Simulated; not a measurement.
# Phonon branches of GdP

GdP in the cubic space group Fm3̄m; a = 5.665 Å. The plot shows phonons computed with PBEsol+U by density-functional perturbation theory on 4 × 4 × 4 wavevectors (a plane-wave cutoff of 420 eV and 12 × 12 × 12 k-points), at the computed lattice constants.

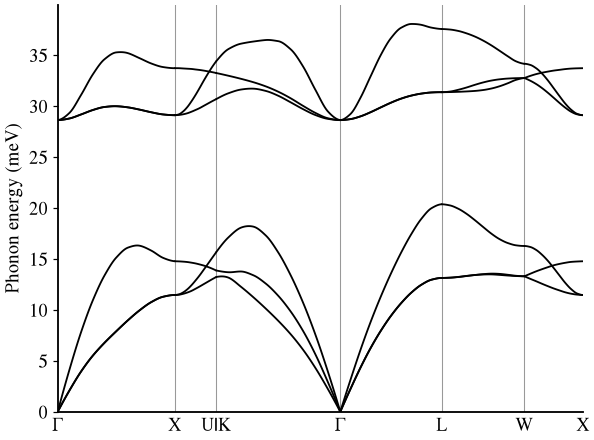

A gap from 20.4 to 28.6 meV parts the acoustic from the optical branches on these lines. The slopes of the acoustic branches next to Γ give speeds of sound towards X of 2.9 km/s for the two transverse waves and 5.6 km/s for the longitudinal one. Along Γ–X, for example, the two lowest branches coincide: they are the transverse acoustic pair, which reaches 11.5 meV at X.

```
point                   frequencies (meV)
    Γ                 0.0 (3×), 28.6 (3×)
    X    11.5 (2×), 14.8, 29.1 (2×), 33.7
 U, K  13.2, 13.9, 15.6, 30.7, 33.2, 34.4
    L    13.1 (2×), 20.4, 31.4 (2×), 37.6
    W    13.3 (2×), 16.3, 32.7 (2×), 34.1
```

The structure is taken as given: this run doesn't tell whether it is the form that the compound takes at room conditions. The run is spin-polarised and ferromagnetic; other magnetic orders weren't compared here.

The run (DFPT phonons, PBEsol+U, spin-polarised, GdP, 2 atoms, k-mesh 12×12×12, cutoff 420 eV, q-mesh 4×4×4) took 8.5 min on 8 threads of AMD EPYC 7R43 (Zen 3), shared host.
